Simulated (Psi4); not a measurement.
**A workflow on O2 (SMILES O=O)**

Wanted: a structure relaxation (UPBE0-D4/def2-TZVP), then the harmonic vibrations of O2. 

Program for the calculation: Psi4 1.11.

**Experimental background.**

From Huber and Herzberg, Constants of Diatomic Molecules, for the gas: bond length 1.20752 Å; harmonic wavenumber 1580.19 cm⁻¹.

The runs below are set against these values where they give the same quantity.

### 1 The molecule

O2: 2 atoms, total charge 0, spin state triplet. As SMILES, `O=O`. The coordinates come from a PBE0-D4/def2-TZVP relaxation. The run starts from this shape.

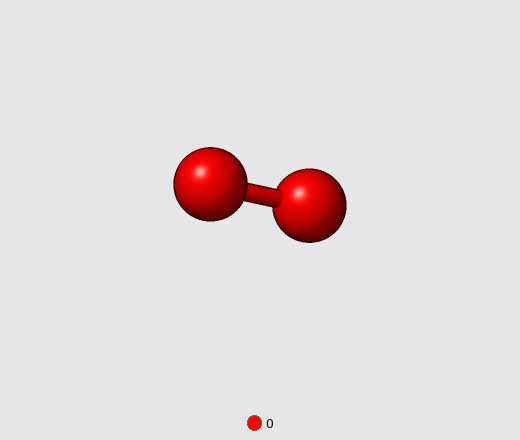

The structure, seen from a chosen angle (oxygen red).

### 2 A geometry optimisation at UPBE0-D4/def2-TZVP (density fitting) (run 1)

The input, calc.dat:

```
memory 1600 mb

molecule m {
  0 3
  O      0.509550    -0.164850     0.262450
  O     -0.509550     0.164850    -0.262450
  units angstrom
}

set basis def2-TZVP
set reference uks
set geom_maxiter 60

e, wfn = optimize("pbe0-d4", return_wfn=True)
print_variables()
```

On the command line:

```sh
$ psi4 calc.dat calc.out -n 1
```

calc.out, shortened:

```text
[...]
  Running in d2h symmetry.
[...]
  Nuclear repulsion =   28.392993060744768
[...]
  Multiplicity = 3
[...]
  Nalpha       = 9
  Nbeta        = 7
[...]
    Number of basis functions: 62
[...]
   @DF-UKS iter   1:  -150.21892050410526   -3.49253e-01   8.85559e-03 DIIS/ADIIS
[...]
   @DF-UKS iter   9:  -150.23582998628163    2.84217e-14   1.21998e-09 DIIS
[...]
   @S^2 Observed:                2.009455222E+00
[...]
    Orbital Energies [Eh]
    ---------------------
    Alpha Occupied:
       1Ag   -19.366413     1B3u  -19.366200     2Ag    -1.353986
       2B3u   -0.865855     1B1u   -0.594156     1B2u   -0.594156
       3Ag    -0.574134     1B2g   -0.324969     1B1g   -0.324969
    Alpha Virtual:
       3B3u    0.190854     4Ag     0.326506     2B1u    0.375692
       2B2u    0.375692     4B3u    0.434261     5Ag     0.435882
       2B2g    0.487354     2B1g    0.487354     5B3u    0.751427
       1B3g    1.205306     6Ag     1.205306     3B2u    1.299231
       3B1u    1.299231     1Au     1.613188     6B3u    1.613188
       7Ag     1.836542     3B2g    2.098179     3B1g    2.098179
[...]
  @DF-UKS Final Energy:  -150.23582998628163
   => Energetics <=
    Nuclear Repulsion Energy =             28.3929930607447680
    One-Electron Energy =                -262.5204471812926954
    Two-Electron Energy =                  96.7060854380295041
    DFT Exchange-Correlation Energy =     -12.8142364983730612
    Empirical Dispersion Energy =          -0.0002248053901662
    VV10 Nonlocal Energy =                  0.0000000000000000
    Total Energy =                       -150.2358299862816295
[...]
 Multipole Moments:
 ------------------------------------------------------------------------------------
     Multipole            Electronic (a.u.)      Nuclear  (a.u.)        Total (a.u.)
 ------------------------------------------------------------------------------------
 L = 1.  Multiply by 2.5417464519 to convert [e a0] to [Debye]
 Dipole X            :          0.0000000            0.0000000            0.0000000
 Dipole Y            :          0.0000000            0.0000000            0.0000000
 Dipole Z            :          0.0000000            0.0000000            0.0000000
 Magnitude           :                                                    0.0000000
[...]
  -Total Gradient:
     Atom            X                  Y                   Z
    ------   -----------------  -----------------  -----------------
       1       -0.000027430316    -0.000000000000    -0.000000000000
       2        0.000027430316     0.000000000000     0.000000000000
[...]
    Final optimized geometry and variables:
    Molecular point group: d2h
    Full point group: D_inf_h
    Geometry (in Angstrom), charge = 0, multiplicity = 3:
    O            0.596403158526     0.000000000000     0.000000000000
    O           -0.596403158526    -0.000000000000     0.000000000000
  Variable Map:
  ----------------------------------------------------------------------------
  "CURRENT ENERGY"                                  =>    -150.235829986282
  "CURRENT REFERENCE ENERGY"                        =>    -150.235829986282
  "DD SOLVATION ENERGY"                             =>       0.000000000000
  "DFT FUNCTIONAL TOTAL ENERGY"                     =>    -150.235605180891
  "DFT TOTAL ENERGY"                                =>    -150.235829986282
  "DFT VV10 ENERGY"                                 =>       0.000000000000
[...]
```

On the terminal:

```text
Optimizer: Optimization complete!
```

Wall time 4.2 s (1 thread of Intel Xeon 6975P-C (Granite Rapids), shared host); peak memory 0.29 GiB.

### 3 The harmonic vibrations at UPBE0-D4/def2-TZVP (density fitting) (run 2)

The input, calc.py:

```python
import psi4

psi4.set_memory('1600 MB')
psi4.set_num_threads(1)
psi4.core.set_output_file('output.dat', False)

geom = psi4.geometry("""
0 3
O      0.96290995    -0.31152135     0.49595862
O     -0.96290995     0.31152135    -0.49595862
units au
""")

psi4.set_options({
    'basis': 'def2-TZVP',
    'reference': 'uks',
    't': 298.15,
    'rotational_symmetry_number': 2,
})

e_tot = psi4.frequencies('pbe0-d4')
print(f'pbe0-d4 energy: {e_tot:.10f} Eh')
```

On the command line:

```sh
$ python calc.py
```

output.dat, shortened:

```text
[...]
  Running in d2h symmetry.
[...]
  Nuclear repulsion =   28.392993031497380
[...]
  Multiplicity = 3
[...]
  Nalpha       = 9
  Nbeta        = 7
[...]
    Number of basis functions: 62
[...]
   @DF-UKS iter   1:  -150.21892050412271   -3.49253e-01   8.85559e-03 DIIS/ADIIS
[...]
  Running in c2h symmetry.
[...]
   @DF-UKS iter   8:  -150.23582998638190   -2.52953e-12   8.02016e-09 DIIS
[...]
   @S^2 Observed:                2.009455229E+00
[...]
  @DF-UKS Final Energy:  -150.23582998638190
   => Energetics <=
    Nuclear Repulsion Energy =             28.3929842971298676
    One-Electron Energy =                -262.5204308157646551
    Two-Electron Energy =                  96.7060776108269664
    DFT Exchange-Correlation Energy =     -12.8142362731842496
    Empirical Dispersion Energy =          -0.0002248053898164
    VV10 Nonlocal Energy =                  0.0000000000000000
    Total Energy =                       -150.2358299863819013
[...]
 Multipole Moments:
 ------------------------------------------------------------------------------------
     Multipole            Electronic (a.u.)      Nuclear  (a.u.)        Total (a.u.)
 ------------------------------------------------------------------------------------
 L = 1.  Multiply by 2.5417464519 to convert [e a0] to [Debye]
 Dipole X            :          0.0000000            0.0000000            0.0000000
 Dipole Y            :          0.0000000            0.0000000            0.0000000
 Dipole Z            :          0.0000000            0.0000000            0.0000000
 Magnitude           :                                                    0.0000000
[...]
  -Total Gradient:
     Atom            X                  Y                   Z
    ------   -----------------  -----------------  -----------------
       1       -0.000026815099     0.000000000000     0.000000021033
       2        0.000026815099     0.000000000000    -0.000000021033
[...]
  ==> Harmonic Vibrational Analysis <==
[...]
  Freq [cm^-1]                1714.0395
[...]
  IR activ [km/mol]             0.0000
[...]
  Total E_0, Enthalpy at 0 [K]                                                         -150.23192512 [Eh]
[...]
  Total H, Enthalpy at  298.15 [K]                                                     -150.22861847 [Eh]
[...]
  Total G, Gibbs energy at  298.15 [K]                                                 -150.25186980 [Eh]
[...]
```

On the terminal:

```text
pbe0-d4 energy: -150.2358299863 Eh
```

Wall time 9.3 s (1 thread of Intel Xeon 6975P-C (Granite Rapids), shared host); peak memory 0.3 GiB.

### 4 Summary of results

```
                                                                            quantity             value
                                  run 1, UPBE0-D4/def2-TZVP: total energy at the end     -150.23583 Eh
                                            run 1, UPBE0-D4/def2-TZVP: dipole moment            0.00 D
                       run 1, UPBE0-D4/def2-TZVP: HOMO energy (highest over α and β)          -8.84 eV
                        run 1, UPBE0-D4/def2-TZVP: LUMO energy (lowest over α and β)          -2.71 eV
                                              run 1, UPBE0-D4/def2-TZVP: bond length           1.193 Å
                                        run 1, UPBE0-D4/def2-TZVP: dispersion energy      -0.59 kJ/mol
                                                     run 1, UPBE0-D4/def2-TZVP: ⟨S²⟩             2.009
                                      run 2, UPBE0-D4/def2-TZVP: harmonic wavenumber         1714 cm⁻¹
                                        run 2, UPBE0-D4/def2-TZVP: zero-point energy       10.3 kJ/mol
run 2, UPBE0-D4/def2-TZVP: ideal-gas entropy at 298.15 K (symmetry number 2 as used)  48.9 cal/(mol K)
```

The one mode (run 2, UPBE0-D4/def2-TZVP) is real, so the shape is a minimum at this level. Experiment gives 1580 cm⁻¹ for the harmonic wavenumber (Huber and Herzberg, Constants of Diatomic Molecules), so the computed value is 134 cm⁻¹ (8 %) too high.
